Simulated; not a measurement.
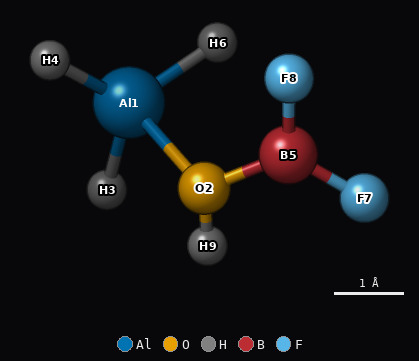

Figure 1. The input geometry (ball-and-stick view, seen at a tilt; atoms are numbered from 1 in the order of the input). Sticks mark near contacts. Bond lengths as drawn: Al–H 1.59 to 1.61 Å, Al–O 2.17 Å, B–F 1.31 to 1.32 Å, B–O 1.39 Å and H–O 0.97 Å.

# Geometry relaxation, with input and output: AlBH4OF2 (part 1 of 2)

The run: geometry relaxation of AlBH4OF2. Method and program: RKS PBE0-D4/def2-TZVP.

The geometry is a transition state displaced along its imaginary mode. The reaction was set up to form Al1–H6 and O2–B5 and to break Al1–O2 and B5–H6 (atoms counted from 1 in the order of the input); sticks are drawn by distance alone. Figures and captions count atoms from 1; the log counts them from 0 in places.

### Output
```
Functional definition: PBE0
  name "PBE0"
  cite "Adamo & Barone, J. Chem. Phys. 110, 6158 (1999) doi:10.1063/1.478522"
  cite "Perdew, Burke & Ernzerhof, Phys. Rev. Lett. 77, 3865 (1996) doi:10.1103/PhysRevLett.77.3865"
  parent pbe
  parameter a = 0.25
  parameter kappa = 0.804
  parameter beta = 0.06672455060314922
  exchange = (1 - a)*pbe_x(kappa = kappa, mu = beta*pi^2/3) + a*exact_x
  correlation = pbe_c(beta = beta)
1087 factors; their error is unknown
mean field evaluation 1: about -14811.4386 eV, gradient 5.4e1 eV
mean field evaluation 2: about -14808.0362 eV, gradient 7.3e1 eV
mean field evaluation 4: about -14815.7055 eV, gradient 3.0e0 eV
mean field evaluation 8: about -14815.7587 eV, gradient 2.4e-2 eV
mean field -14815.75867846 eV, -544.4690889514 hartree, gradient 5.1e-5 eV, S^2 0.000000; 0 other end points of the search recorded, 0 dependent functions left out
the calculation of the forces begins
reference -14815.75871479 eV, -544.4690902864 hartree; 24, 24 occupied and 161, 161 virtual orbitals, 1087 factors
relax step   1: F+E_penalty+E_count = -14815.88528771 eV  Δ(F+E_penalty+E_count) = +0.000e0 eV  max|allowed force component| = 3.103e-1 eV/Å  Δτ_max = 0.0000 Å  (26 SCF iters, accepted)
these checks for a lower state are left out or cut short: starts, cluster_reference, orbital_swaps, neighbouring_geometries, increment
1087 factors; their error is unknown
mean field evaluation 16: about -14815.5164 eV, gradient 8.5e0 eV
mean field -14815.73389957 eV, -544.4681783442 hartree, gradient 2.0e-5 eV, S^2 0.000000; 0 other end points of the search recorded, 0 dependent functions left out
[... from here on the field's lines of each further geometry are left out, up to the last ...]
relax step   2: F+E_penalty+E_count = -14815.86036676 eV  Δ(F+E_penalty+E_count) = +2.492e-2 eV  max|allowed force component| = 7.108e-1 eV/Å  Δτ_max = 0.0719 Å  (29 SCF iters, rejected (line search))
relax step   3: F+E_penalty+E_count = -14815.89769074 eV  Δ(F+E_penalty+E_count) = -1.240e-2 eV  max|allowed force component| = 2.785e-1 eV/Å  Δτ_max = 0.0352 Å  (30 SCF iters, accepted)
relax step   4: F+E_penalty+E_count = -14815.90349801 eV  Δ(F+E_penalty+E_count) = -5.807e-3 eV  max|allowed force component| = 1.954e-1 eV/Å  Δτ_max = 0.0507 Å  (30 SCF iters, accepted)
relax step   5: F+E_penalty+E_count = -14815.90766255 eV  Δ(F+E_penalty+E_count) = -4.165e-3 eV  max|allowed force component| = 3.952e-2 eV/Å  Δτ_max = 0.0268 Å  (30 SCF iters, accepted)
relax step   6: F+E_penalty+E_count = -14815.91002153 eV  Δ(F+E_penalty+E_count) = -2.359e-3 eV  max|allowed force component| = 5.923e-2 eV/Å  Δτ_max = 0.0398 Å  (30 SCF iters, accepted)
relax step   7: F+E_penalty+E_count = -14815.91672491 eV  Δ(F+E_penalty+E_count) = -6.703e-3 eV  max|allowed force component| = 4.285e-1 eV/Å  Δτ_max = 0.1951 Å  (36 SCF iters, accepted)
relax step   8: F+E_penalty+E_count = -14815.92242344 eV  Δ(F+E_penalty+E_count) = -5.699e-3 eV  max|allowed force component| = 2.471e-1 eV/Å  Δτ_max = 0.0279 Å  (31 SCF iters, accepted)
relax step   9: F+E_penalty+E_count = -14815.93486849 eV  Δ(F+E_penalty+E_count) = -1.245e-2 eV  max|allowed force component| = 1.508e-1 eV/Å  Δτ_max = 0.1719 Å  (29 SCF iters, accepted)
relax step  10: F+E_penalty+E_count = -14815.93521726 eV  Δ(F+E_penalty+E_count) = -3.488e-4 eV  max|allowed force component| = 2.357e-1 eV/Å  Δτ_max = 0.1283 Å  (28 SCF iters, accepted)
relax step  11: F+E_penalty+E_count = -14815.92533819 eV  Δ(F+E_penalty+E_count) = +9.879e-3 eV  max|allowed force component| = 7.174e-1 eV/Å  Δτ_max = 0.1795 Å  (36 SCF iters, rejected (line search))
relax step  12: F+E_penalty+E_count = -14815.94249381 eV  Δ(F+E_penalty+E_count) = -7.277e-3 eV  max|allowed force component| = 9.730e-2 eV/Å  Δτ_max = 0.0894 Å  (30 SCF iters, accepted)
relax step  13: F+E_penalty+E_count = -14815.94684201 eV  Δ(F+E_penalty+E_count) = -4.348e-3 eV  max|allowed force component| = 6.223e-2 eV/Å  Δτ_max = 0.0927 Å  (29 SCF iters, accepted)
relax step  14: F+E_penalty+E_count = -14815.94667266 eV  Δ(F+E_penalty+E_count) = +1.694e-4 eV  max|allowed force component| = 2.485e-1 eV/Å  Δτ_max = 0.0842 Å  (28 SCF iters, rejected (line search))
relax step  15: F+E_penalty+E_count = -14815.94774296 eV  Δ(F+E_penalty+E_count) = -9.009e-4 eV  max|allowed force component| = 6.344e-2 eV/Å  Δτ_max = 0.0421 Å  (30 SCF iters, accepted)
relax step  16: F+E_penalty+E_count = -14815.94834414 eV  Δ(F+E_penalty+E_count) = -6.012e-4 eV  max|allowed force component| = 1.294e-1 eV/Å  Δτ_max = 0.0546 Å  (30 SCF iters, accepted)
relax step  17: F+E_penalty+E_count = -14815.94864817 eV  Δ(F+E_penalty+E_count) = -3.040e-4 eV  max|allowed force component| = 8.332e-2 eV/Å  Δτ_max = 0.0059 Å  (31 SCF iters, accepted)
relax step  18: F+E_penalty+E_count = -14815.94915922 eV  Δ(F+E_penalty+E_count) = -5.110e-4 eV  max|allowed force component| = 2.429e-2 eV/Å  Δτ_max = 0.0198 Å  (30 SCF iters, accepted)
relax step  19: F+E_penalty+E_count = -14815.94920387 eV  Δ(F+E_penalty+E_count) = -4.465e-5 eV  max|allowed force component| = 4.367e-3 eV/Å  Δτ_max = 0.0039 Å  (32 SCF iters, accepted)
relax step  20: F+E_penalty+E_count = -14815.94930745 eV  Δ(F+E_penalty+E_count) = -1.036e-4 eV  max|allowed force component| = 1.021e-2 eV/Å  Δτ_max = 0.0199 Å  (30 SCF iters, accepted)
relax step  21: F+E_penalty+E_count = -14815.94930396 eV  Δ(F+E_penalty+E_count) = +3.488e-6 eV  max|allowed force component| = 2.002e-2 eV/Å  Δτ_max = 0.0259 Å  (30 SCF iters, rejected (line search))
relax step  22: F+E_penalty+E_count = -14815.94935040 eV  Δ(F+E_penalty+E_count) = -4.295e-5 eV  max|allowed force component| = 8.427e-3 eV/Å  Δτ_max = 0.0127 Å  (30 SCF iters, accepted)
relax step  23: F+E_penalty+E_count = -14815.94935626 eV  Δ(F+E_penalty+E_count) = -5.858e-6 eV  max|allowed force component| = 1.135e-2 eV/Å  Δτ_max = 0.0113 Å  (30 SCF iters, accepted)
relax step  24: F+E_penalty+E_count = -14815.94936997 eV  Δ(F+E_penalty+E_count) = -1.371e-5 eV  max|allowed force component| = 5.275e-3 eV/Å  Δτ_max = 0.0034 Å  (23 SCF iters, accepted)
the calculation of the forces begins
reference -14815.82576379 eV, -544.4715542920 hartree; 24, 24 occupied and 161, 161 virtual orbitals, 1087 factors
relax step  25: F+E_penalty+E_count = -14815.94937229 eV  Δ(F+E_penalty+E_count) = -2.329e-6 eV  max|allowed force component| = 4.410e-3 eV/Å  Δτ_max = 0.0015 Å  (22 SCF iters, accepted)
1087 factors; their error is unknown
mean field evaluation 192: about -14815.8257 eV, gradient 2.4e-1 eV
```

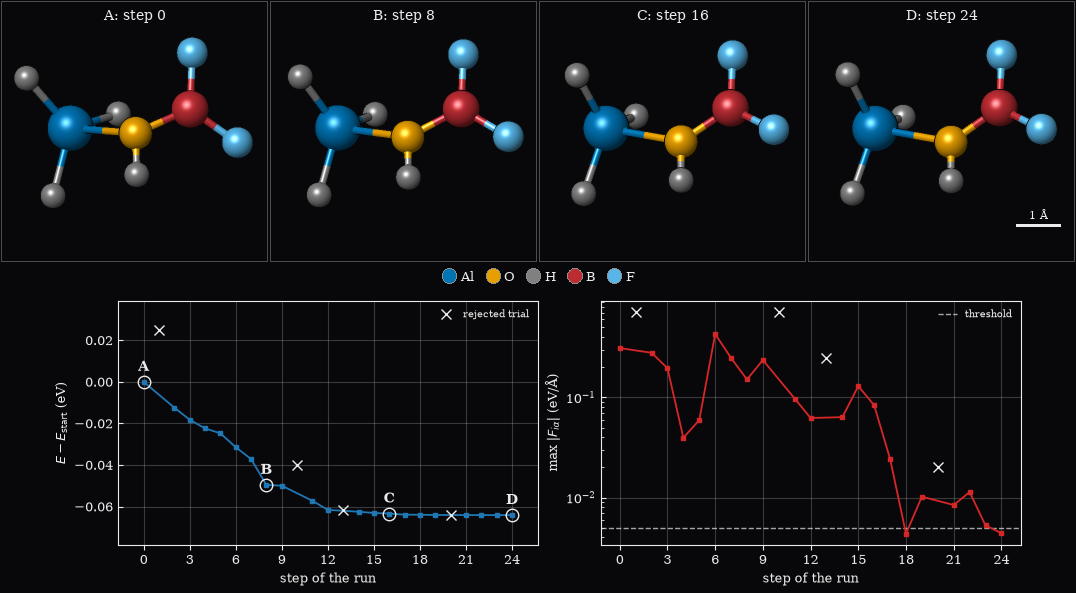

Figure 2. Frames of the relaxation (ball-and-stick view, seen at a tilt) above the curves, on which the letters mark them (the first geometry is step 0 here and step 1 in the log).

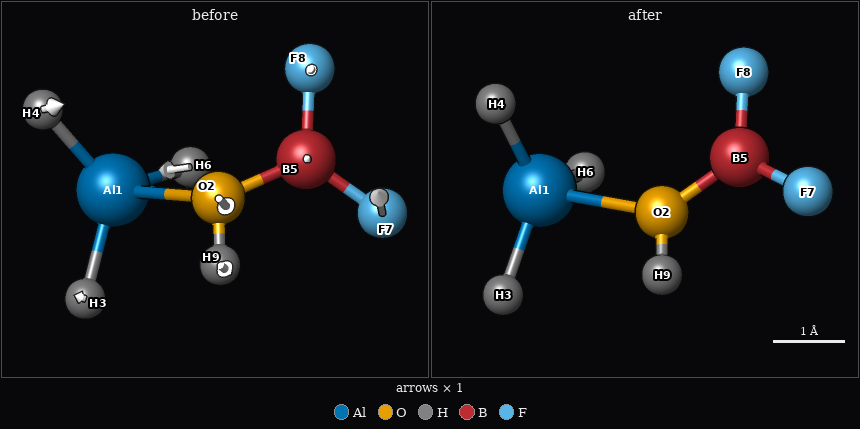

Figure 3. Before (left) and after (right) the relaxation, at one scale (ball-and-stick view, seen at a tilt). The white arrows give the displacements, at true length. The energy falls by 0.064 eV in 24 geometry steps. The largest force component goes from 0.31 to 0.0044 eV/Å. The line search rejected the trial steps at points 1, 10, 13, 20 (counted from 0) and went back. F7 moves most after the best rigid fit: 0.95 Å. Largest moves by element: F 0.95 Å, H 0.61 Å, O 0.57 Å, B 0.10 Å, Al 0.06 Å. Distances before and after: Al1–O2 2.165 → 2.080 Å, O2–B5 1.388 → 1.371 Å, Al1–H6 1.608 → 1.592 Å, B5–F7 1.319 → 1.313 Å. Among the angles that change: Al1–O2–B5 115.8° → 133.7°, Al1–O2–H9 102.7° → 110.4°, O2–Al1–H6 93.1° → 99.7°. (Atoms are counted from 1 in the order of the input.)

```
mean field -14815.82572645 eV, -544.4715529196 hartree, gradient 2.4e-5 eV, S^2 0.000000; 1 other end points of the search recorded, 0 dependent functions left out
the calculation of the forces begins
reference -14815.82576379 eV, -544.4715542920 hartree; 24, 24 occupied and 161, 161 virtual orbitals, 1087 factors
Total energy: -14815.94940964 eV, -544.4760981931 hartree
Atom 0 at    -1.571194     0.014103    -0.148567 Å, force     0.001523     0.000528     0.000252 eV/Å
Atom 1 at     0.486179    -0.248871    -0.305336 Å, force     0.000431    -0.000602     0.000630 eV/Å
Atom 2 at    -1.806199    -0.875593    -1.459373 Å, force    -0.000597    -0.000130     0.000561 eV/Å
Atom 3 at    -1.818366    -0.656309     1.273862 Å, force     0.000008    -0.000134    -0.000596 eV/Å
Atom 4 at     1.555288     0.186280     0.434675 Å, force     0.002209    -0.000803    -0.004410 eV/Å
Atom 5 at    -1.649158     1.597953    -0.286503 Å, force    -0.000059    -0.000178    -0.000270 eV/Å
Atom 6 at     2.773915    -0.152113     0.081264 Å, force    -0.001967     0.000301     0.001138 eV/Å
Atom 7 at     1.331564     0.931900     1.479288 Å, force    -0.001440    -0.000244     0.001139 eV/Å
Atom 8 at     0.698172    -0.797451    -1.069309 Å, force    -0.000108     0.001261     0.001556 eV/Å
Dipole moment:     0.656602    -0.220209    -0.245182 e Å
```

### Trajectory as extended XYZ (Å, eV, eV/Å), 25 frames, from step=1 to step=25
```
9
Properties=species:S:1:pos:R:3:forces:R:3 step=1 energy=-14815.88529
Al   -1.5104    0.0127   -0.1435    0.1434  -0.0567   0.0147
O     0.5233   -0.7116    0.0248    0.1575   0.3103   0.0045
H    -1.6793   -0.7504   -1.5456    0.0225   0.0553   0.0604
H    -2.2291   -0.5763    1.1470    0.0389   0.0426  -0.0367
B     1.4719    0.2313    0.3945   -0.2915   0.0809  -0.1941
H    -1.0508    1.5529   -0.1811   -0.0382  -0.1292   0.0023
F     2.4461    0.5684   -0.4280   -0.1996  -0.2071   0.2624
F     1.3492    0.7804    1.5735    0.1382  -0.0850  -0.1101
H     0.6793   -1.1074   -0.8416    0.0288  -0.0110  -0.0034
9
Properties=species:S:1:pos:R:3:forces:R:3 step=2 energy=-14815.86037 accepted=F
Al   -1.5192   -0.0006   -0.1426    0.1636  -0.1131   0.0151
O     0.5118   -0.6805    0.0125   -0.1920   0.3716  -0.1835
H    -1.6773   -0.7525   -1.5457   -0.0244   0.0178   0.0138
H    -2.2258   -0.5775    1.1551    0.0066   0.0084  -0.0134
B     1.4344    0.2860    0.3669    0.6959  -0.7108   0.3787
H    -1.0645    1.5313   -0.1819    0.0099   0.0302   0.0045
F     2.4860    0.5162   -0.4008   -0.5148   0.1451   0.0804
F     1.3737    0.7692    1.5812   -0.1606   0.2306  -0.3093
H     0.6812   -1.0916   -0.8448    0.0158   0.0202   0.0135
9
Properties=species:S:1:pos:R:3:forces:R:3 step=3 energy=-14815.89769
Al   -1.5070    0.0041   -0.1415    0.1195  -0.0553   0.0165
O     0.5118   -0.6927    0.0152   -0.0012   0.2086  -0.0776
H    -1.6745   -0.7488   -1.5444   -0.0048   0.0207   0.0198
H    -2.2200   -0.5769    1.1521    0.0157   0.0132  -0.0130
B     1.4535    0.2492    0.3848    0.1269  -0.0863   0.0219
H    -1.0524    1.5394   -0.1788   -0.0203  -0.0313   0.0001
F     2.4620    0.5402   -0.4140   -0.2785  -0.0826   0.1808
F     1.3498    0.7831    1.5724    0.0264   0.0141  -0.1536
H     0.6771   -1.0976   -0.8457    0.0162  -0.0011   0.0052
9
Properties=species:S:1:pos:R:3:forces:R:3 step=4 energy=-14815.90350
Al   -1.4892    0.0118   -0.1392   -0.0185  -0.1159  -0.0283
O     0.4974   -0.6829   -0.0091    0.0359   0.1954   0.0576
H    -1.6797   -0.7329   -1.5441   -0.0223   0.0265   0.0161
H    -2.1718   -0.5883    1.1630    0.0100   0.0153  -0.0112
B     1.4422    0.2450    0.3842    0.0491  -0.1271   0.0126
H    -1.0866    1.5596   -0.1730    0.0328  -0.0269   0.0000
F     2.4708    0.5015   -0.3907   -0.0265  -0.0054   0.0280
F     1.3161    0.8027    1.5551   -0.0158   0.0352  -0.0283
H     0.7009   -1.1166   -0.8462   -0.0447   0.0028  -0.0465
9
Properties=species:S:1:pos:R:3:forces:R:3 step=5 energy=-14815.90766
Al   -1.4893    0.0004   -0.1418   -0.0262  -0.0358  -0.0045
O     0.4900   -0.6641   -0.0159    0.0395   0.0266  -0.0081
H    -1.7053   -0.7283   -1.5500   -0.0033  -0.0005   0.0173
H    -2.1608   -0.5960    1.1670   -0.0026  -0.0003  -0.0074
B     1.4434    0.2476    0.3877    0.0290  -0.0260   0.0111
H    -1.0701    1.5423   -0.1728   -0.0094   0.0180  -0.0043
F     2.4841    0.4844   -0.3762    0.0175  -0.0127   0.0130
F     1.3086    0.8195    1.5501   -0.0087   0.0173  -0.0033
H     0.6995   -1.1059   -0.8481   -0.0359   0.0134  -0.0136
9
Properties=species:S:1:pos:R:3:forces:R:3 step=6 energy=-14815.91002
Al   -1.4937   -0.0032   -0.1422   -0.0411   0.0045   0.0018
O     0.4888   -0.6471   -0.0262    0.0592   0.0046  -0.0197
H    -1.7234   -0.7309   -1.5477    0.0135  -0.0116   0.0064
H    -2.1577   -0.6038    1.1681    0.0044  -0.0072   0.0037
B     1.4531    0.2473    0.3903    0.0079  -0.0254  -0.0075
H    -1.0887    1.5425   -0.1748   -0.0173   0.0165  -0.0039
F     2.5098    0.4596   -0.3586    0.0238  -0.0156   0.0137
F     1.3094    0.8311    1.5452   -0.0119   0.0113   0.0007
H     0.7027   -1.0956   -0.8541   -0.0385   0.0229   0.0049
9
Properties=species:S:1:pos:R:3:forces:R:3 step=7 energy=-14815.91672
Al   -1.5243   -0.0071   -0.1430   -0.0334   0.1186   0.0320
O     0.4785   -0.5667   -0.0781    0.3891   0.0590  -0.0377
H    -1.7725   -0.7514   -1.5338    0.0315  -0.0288  -0.0307
H    -2.1299   -0.6419    1.1810    0.0245  -0.0067   0.0122
B     1.4969    0.2396    0.3998    0.0914  -0.0178  -0.2208
H    -1.1990    1.5601   -0.1847   -0.0539  -0.0394  -0.0005
F     2.6317    0.3328   -0.2743   -0.4285  -0.0826   0.2882
F     1.3106    0.8795    1.5200    0.0622  -0.0619  -0.1210
H     0.7083   -1.0450   -0.8869   -0.0830   0.0596   0.0782
9
Properties=species:S:1:pos:R:3:forces:R:3 step=8 energy=-14815.92242
Al   -1.5300   -0.0039   -0.1431   -0.0186   0.1073   0.0361
O     0.4844   -0.5568   -0.0796    0.1125  -0.0906  -0.1539
H    -1.7671   -0.7574   -1.5321    0.0339  -0.0212  -0.0200
H    -2.1246   -0.6434    1.1839    0.0241  -0.0064   0.0068
B     1.5025    0.2346    0.3982    0.1408   0.1074  -0.0205
H    -1.2257    1.5676   -0.1882   -0.0428  -0.0549  -0.0036
F     2.6401    0.3145   -0.2648   -0.2471  -0.0517   0.1835
F     1.3138    0.8782    1.5164    0.0727  -0.0268  -0.0852
H     0.7068   -1.0335   -0.8907   -0.0755   0.0371   0.0570
```

Cost: the PBE0-D4/def2-TZVP run behind this (9 atoms in its input) needed 54 s of wall time on 4 threads of Intel Xeon Platinum 8375C. The command was `dft run in.yaml --threads 4 --pin off --events-out ev --progress --plain --max-ram 9574MiB`. The host was shared, and the program was a development build.
